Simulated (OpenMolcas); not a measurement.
# Run report: Co³⁺, multiconfigurational calculation

- system: Co³⁺, among 6 point charges of −1.5 e at 2 Å, trigonal antiprism (D3d), axial distortion 0.89, whose field is part of the energies.
- method: state-averaged SS-CASPT2, IPEA shift 0.25, imaginary shift 0.1 hartree, closed shells 3s 3p correlated, active space 6 electrons in the shell 3d, basis ANO-RCC-VDZP, DKH2 scalar Hamiltonian, spin-orbit coupling by RASSI with atomic mean-field integrals (OpenMolcas)

### The input
```
&GATEWAY
Coord
1

Co 0.0 0.0 0.0
Basis=ANO-RCC-VDZP
Group=XYZ
NoMove
AngMom=0.0 0.0 0.0
AMFI
XField
3 Angstrom 0
0.000000 1.502867 1.319618 -1.500000
1.301521 -0.751433 1.319618 -1.500000
1.301521 0.751433 -1.319618 -1.500000
&SEWARD
&RASSCF
FileOrb=start.orb
Symmetry=1
Spin=5
nActEl=6 0 0
Inactive=3 6
Ras2=5 0
CIRoot=5 5 1
SDav=5
CIMx=300
Iter=120 100
PrWF=0.3
OrbListing=Nothing
MaxOrb=0
>>> COPY $Project.JobIph JOB001
&RASSCF
FileOrb=start.orb
Symmetry=1
Spin=3
nActEl=6 0 0
Inactive=3 6
Ras2=5 0
CIRoot=45 45 1
SDav=45
CIMx=300
Iter=120 100
PrWF=0.3
OrbListing=Nothing
MaxOrb=0
>>> COPY $Project.JobIph JOB002
&RASSCF
FileOrb=start.orb
Symmetry=1
Spin=1
nActEl=6 0 0
Inactive=3 6
Ras2=5 0
CIRoot=50 50 1
SDav=50
CIMx=300
Iter=120 100
PrWF=0.3
OrbListing=Nothing
MaxOrb=0
>>> COPY $Project.JobIph JOB003
&RASSI
NrOfJobIphs=3 5 45 50
1 2 3 4 5
1 2 3 4 5 6 7 8 9 10 11 12 13 14 15 16 17 18 19 20 21 22 23 24 25 26 27
28 29 30 31 32 33 34 35 36 37 38 39 40 41 42 43 44 45
1 2 3 4 5 6 7 8 9 10 11 12 13 14 15 16 17 18 19 20 21 22 23 24 25 26 27
28 29 30 31 32 33 34 35 36 37 38 39 40 41 42 43 44 45 46 47 48 49 50
IphNames
JOB001
JOB002
JOB003
EJob
SpinOrbit
DIPRint=1.0
SOCoupling=1000.0
Subsets=2
Property=9
'ANGMOM' 1 'ANGMOM' 2 'ANGMOM' 3 'MLTPL  1' 1 'MLTPL  1' 2 'MLTPL  1' 3
'AMFI' 1 'AMFI' 2 'AMFI' 3
SOProperty=3
'ANGMOM' 1 'ANGMOM' 2 'ANGMOM' 3
>>> COPY JOB001 $Project.JobIph
&CASPT2
Multistate=5 1 2 3 4 5
NoMult
Frozen=2 3
IPEA=0.25
Imaginary=0.1
MaxIter=60
WThr=0.0 0.3 0.05
PrWF=0.5
NoMix
>>> COPY JOB002 $Project.JobIph
&CASPT2
Multistate=45 1 2 3 4 5 6 7 8 9 10 11 12 13 14 15 16 17 18 19 20 21 22
23 24 25 26 27 28 29 30 31 32 33 34 35 36 37 38 39 40 41 42 43 44 45
NoMult
Frozen=2 3
IPEA=0.25
Imaginary=0.1
MaxIter=60
WThr=0.0 0.3 0.05
PrWF=0.5
NoMix
>>> COPY JOB003 $Project.JobIph
&CASPT2
Multistate=50 1 2 3 4 5 6 7 8 9 10 11 12 13 14 15 16 17 18 19 20 21 22
23 24 25 26 27 28 29 30 31 32 33 34 35 36 37 38 39 40 41 42 43 44 45 46
47 48 49 50
NoMult
Frozen=2 3
IPEA=0.25
Imaginary=0.1
MaxIter=60
WThr=0.0 0.3 0.05
PrWF=0.5
NoMix
```

The file start.orb holds starting orbitals from an earlier step. A driver script formed the levels outside the program, from RASSI's spin-orbit matrix and the CASPT2 energies (for multi-state variants, the effective Hamiltonian), averaged over the components of each term or state. The log and the time are those of the CASPT2 step.

Run as:
```bash
OMP_NUM_THREADS=1 MOLCAS_MEM=1689 MOLCAS_PROJECT=a pymolcas a.inp > a.log  # once for each step of the input, in one work folder
```

### Log (extracts)
```
--- CASPT2 ---
Orbital specifications:
      -----------------------

      Symmetry species                           1   2
                                                ag  au
      Frozen orbitals                            2   3
      Inactive orbitals                          1   3
      Active orbitals                            5   0
      Secondary orbitals                         7  13
      Deleted orbitals                           0   0
      Number of basis functions                 15  19
Type of calculation                        SS-CASPT2
      Fock operator                              state-specific
      IPEA shift                                 0.25
      Real shift                                 0.00
      Imaginary shift                            0.10
      The input orbitals will be transformed to quasi-canonical
Reference energy:       -1397.0027260000
      E2 (Non-variational):      -0.3104475962
      Shift correction:          -0.0000839530
      E2 (Variational):          -0.3105315492
      Total energy:           -1397.3132575492
      Residual norm:              0.0000007184
      Reference weight:           0.95636
      Contributions to the CASPT2 correlation energy
      Active & Virtual Only:         -0.0943349239
      One Inactive Excited:          -0.1500852128
      Two Inactive Excited:          -0.0660274596
Reference energy:       -1397.0027259983
      E2 (Non-variational):      -0.3103274413
      Shift correction:          -0.0000836238
      E2 (Variational):          -0.3104110651
      Total energy:           -1397.3131370634
      Residual norm:              0.0000006791
      Reference weight:           0.95642
      Contributions to the CASPT2 correlation energy
      Active & Virtual Only:         -0.0942642879
      One Inactive Excited:          -0.1500659387
      Two Inactive Excited:          -0.0659972147
::    CASPT2 Root  1     Total energy:  -1397.31325755
::    CASPT2 Root  2     Total energy:  -1397.31313706
::    CASPT2 Root  3     Total energy:  -1397.29741717
::    CASPT2 Root  4     Total energy:  -1397.28910098
::    CASPT2 Root  5     Total energy:  -1397.28900398
--- CASPT2 ---
Orbital specifications:
      -----------------------

      Symmetry species                           1   2
                                                ag  au
      Frozen orbitals                            2   3
      Inactive orbitals                          1   3
      Active orbitals                            5   0
      Secondary orbitals                         7  13
      Deleted orbitals                           0   0
      Number of basis functions                 15  19
Type of calculation                        SS-CASPT2
      Fock operator                              state-specific
      IPEA shift                                 0.25
      Real shift                                 0.00
      Imaginary shift                            0.10
      The input orbitals will be transformed to quasi-canonical
Reference energy:       -1396.8852614659
      E2 (Non-variational):      -0.3156778916
      Shift correction:          -0.0000832570
      E2 (Variational):          -0.3157611486
      Total energy:           -1397.2010226145
      Residual norm:              0.0000006165
      Reference weight:           0.95589
      Contributions to the CASPT2 correlation energy
      Active & Virtual Only:         -0.0947369244
      One Inactive Excited:          -0.1574954433
      Two Inactive Excited:          -0.0634455239
Reference energy:       -1396.8852614642
      E2 (Non-variational):      -0.3156908101
      Shift correction:          -0.0000833299
      E2 (Variational):          -0.3157741400
      Total energy:           -1397.2010356041
      Residual norm:              0.0000006246
      Reference weight:           0.95588
      Contributions to the CASPT2 correlation energy
      Active & Virtual Only:         -0.0947446093
      One Inactive Excited:          -0.1575107185
      Two Inactive Excited:          -0.0634354823
::    CASPT2 Root  1     Total energy:  -1397.20102261
::    CASPT2 Root  2     Total energy:  -1397.20103560
::    CASPT2 Root  3     Total energy:  -1397.20010773
::    CASPT2 Root  4     Total energy:  -1397.19628219
::    CASPT2 Root  5     Total energy:  -1397.19546212
::    CASPT2 Root  6     Total energy:  -1397.19553708
::    CASPT2 Root  7     Total energy:  -1397.19537345
::    CASPT2 Root  8     Total energy:  -1397.19086783
::    CASPT2 Root  9     Total energy:  -1397.19086724
::    CASPT2 Root 10     Total energy:  -1397.18674604
::    CASPT2 Root 11     Total energy:  -1397.18667120
::    CASPT2 Root 12     Total energy:  -1397.19512875
::    CASPT2 Root 13     Total energy:  -1397.18922644
::    CASPT2 Root 14     Total energy:  -1397.18926905
::    CASPT2 Root 15     Total energy:  -1397.18224106
::    CASPT2 Root 16     Total energy:  -1397.17986869
::    CASPT2 Root 17     Total energy:  -1397.17972286
::    CASPT2 Root 18     Total energy:  -1397.17914477
::    CASPT2 Root 19     Total energy:  -1397.17761971
::    CASPT2 Root 20     Total energy:  -1397.17762973
::    CASPT2 Root 21     Total energy:  -1397.16995930
::    CASPT2 Root 22     Total energy:  -1397.17090103
::    CASPT2 Root 23     Total energy:  -1397.17097123
::    CASPT2 Root 24     Total energy:  -1397.16968783
::    CASPT2 Root 25     Total energy:  -1397.16183066
::    CASPT2 Root 26     Total energy:  -1397.16201711
::    CASPT2 Root 27     Total energy:  -1397.15509850
::    CASPT2 Root 28     Total energy:  -1397.15502806
::    CASPT2 Root 29     Total energy:  -1397.15452704
::    CASPT2 Root 30     Total energy:  -1397.15480015
--- CASPT2 ---
Orbital specifications:
      -----------------------

      Symmetry species                           1   2
                                                ag  au
      Frozen orbitals                            2   3
      Inactive orbitals                          1   3
      Active orbitals                            5   0
      Secondary orbitals                         7  13
      Deleted orbitals                           0   0
      Number of basis functions                 15  19
Type of calculation                        SS-CASPT2
      Fock operator                              state-specific
      IPEA shift                                 0.25
      Real shift                                 0.00
      Imaginary shift                            0.10
      The input orbitals will be transformed to quasi-canonical
Reference energy:       -1396.8359118035
      E2 (Non-variational):      -0.3120315259
      Shift correction:          -0.0000778004
      E2 (Variational):          -0.3121093263
      Total energy:           -1397.1480211298
      Residual norm:              0.0000001017
      Reference weight:           0.95747
      Contributions to the CASPT2 correlation energy
      Active & Virtual Only:         -0.0932019980
      One Inactive Excited:          -0.1569690378
      Two Inactive Excited:          -0.0618604901
Reference energy:       -1396.8312742072
      E2 (Non-variational):      -0.3154855751
      Shift correction:          -0.0000832177
      E2 (Variational):          -0.3155687928
      Total energy:           -1397.1468430000
      Residual norm:              0.0000004604
      Reference weight:           0.95602
      Contributions to the CASPT2 correlation energy
      Active & Virtual Only:         -0.0935788536
      One Inactive Excited:          -0.1623988132
      Two Inactive Excited:          -0.0595079083
::    CASPT2 Root  1     Total energy:  -1397.14802113
::    CASPT2 Root  2     Total energy:  -1397.14684300
::    CASPT2 Root  3     Total energy:  -1397.14673068
::    CASPT2 Root  4     Total energy:  -1397.14399565
::    CASPT2 Root  5     Total energy:  -1397.14061697
::    CASPT2 Root  6     Total energy:  -1397.14069355
::    CASPT2 Root  7     Total energy:  -1397.13993153
::    CASPT2 Root  8     Total energy:  -1397.13712174
::    CASPT2 Root  9     Total energy:  -1397.13704562
::    CASPT2 Root 10     Total energy:  -1397.12863986
::    CASPT2 Root 11     Total energy:  -1397.12802011
::    CASPT2 Root 12     Total energy:  -1397.12933176
::    CASPT2 Root 13     Total energy:  -1397.12936275
::    CASPT2 Root 14     Total energy:  -1397.13064336
::    CASPT2 Root 15     Total energy:  -1397.12628438
::    CASPT2 Root 16     Total energy:  -1397.12531226
::    CASPT2 Root 17     Total energy:  -1397.12524060
::    CASPT2 Root 18     Total energy:  -1397.12110622
::    CASPT2 Root 19     Total energy:  -1397.12120305
::    CASPT2 Root 20     Total energy:  -1397.11908759
::    CASPT2 Root 21     Total energy:  -1397.11567869
::    CASPT2 Root 22     Total energy:  -1397.11581566
::    CASPT2 Root 23     Total energy:  -1397.11458447
::    CASPT2 Root 24     Total energy:  -1397.10500488
::    CASPT2 Root 25     Total energy:  -1397.10628863
::    CASPT2 Root 26     Total energy:  -1397.10617909
::    CASPT2 Root 27     Total energy:  -1397.09569494
::    CASPT2 Root 28     Total energy:  -1397.09555691
::    CASPT2 Root 29     Total energy:  -1397.07295140
::    CASPT2 Root 30     Total energy:  -1397.06869115
```

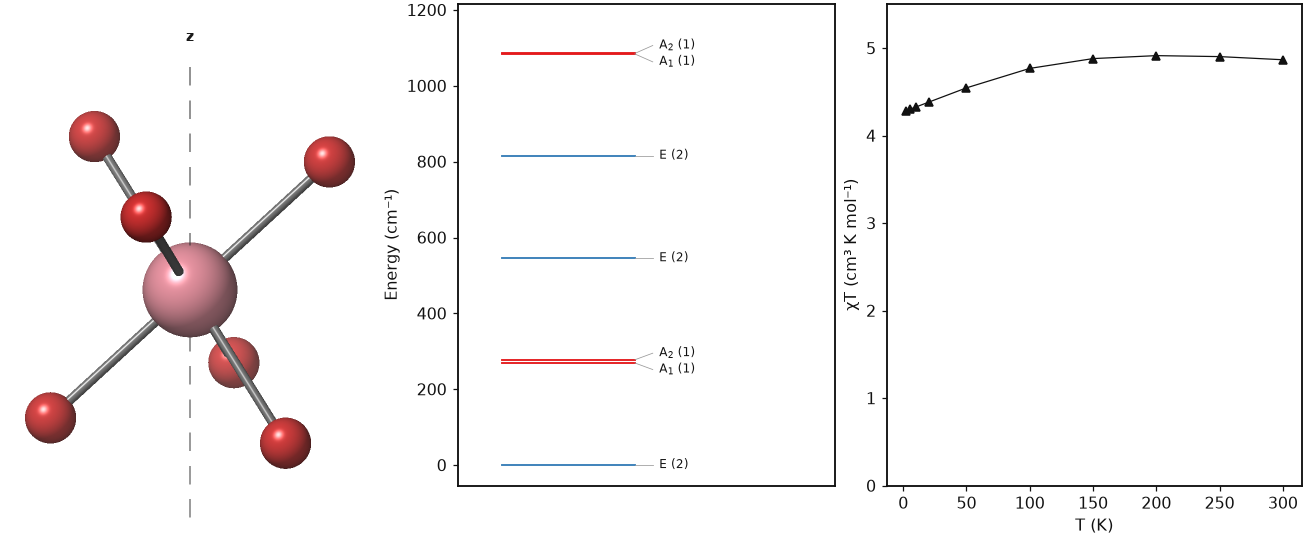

Figure 1. Co³⁺ (3d⁶) among 6 point charges of −1.5 e at 2 Å, arranged as: trigonal antiprism (D3d), axial distortion 0.89, with its levels and susceptibility. Labels give the representation in O, Td, D4 or D3 as the site allows (double group for half-integer spin) where it could be assigned and, in brackets, the degeneracy; spin-free states, where drawn, share the zero of the spin-orbit levels. Powder susceptibility by Van Vleck's formula. The ground level is E, doubly degenerate, 100 % from states of spin multiplicity 5. Its principal g values are 0.00, 0.00 and 11.69, easy-axis. The next level lies at 269 cm⁻¹ (A₁). χT is 4.28 cm³ K mol⁻¹ at 2 K and 4.87 at 300 K, an effective moment of 6.24 μB.

### Key numbers

- outcome: converged
- energy of the lowest spin-free term: −1397.31320 hartree
- energy of the lowest spin-orbit level: −1397.31602 hartree
- CASPT2 correlation energy: −0.3105 hartree
- largest spread among components of a term: 69.2 cm⁻¹
- lowest reference weight: 0.947
- hardware: 1 thread of Intel Xeon (Granite Rapids), 128 GiB of memory available, shared host
- wall time: 3.3 s

### Notes

The components of ¹E, which symmetry makes degenerate, are split by 69 cm⁻¹ in CASPT2, and those of 1 more by over 50 cm⁻¹. This is an artefact; the levels of such states rest on averages and are uncertain by about as much. Caveats: point charges lack covalency, field too small at true ligand charges; small active space favours high spin, ground spin may be wrong.
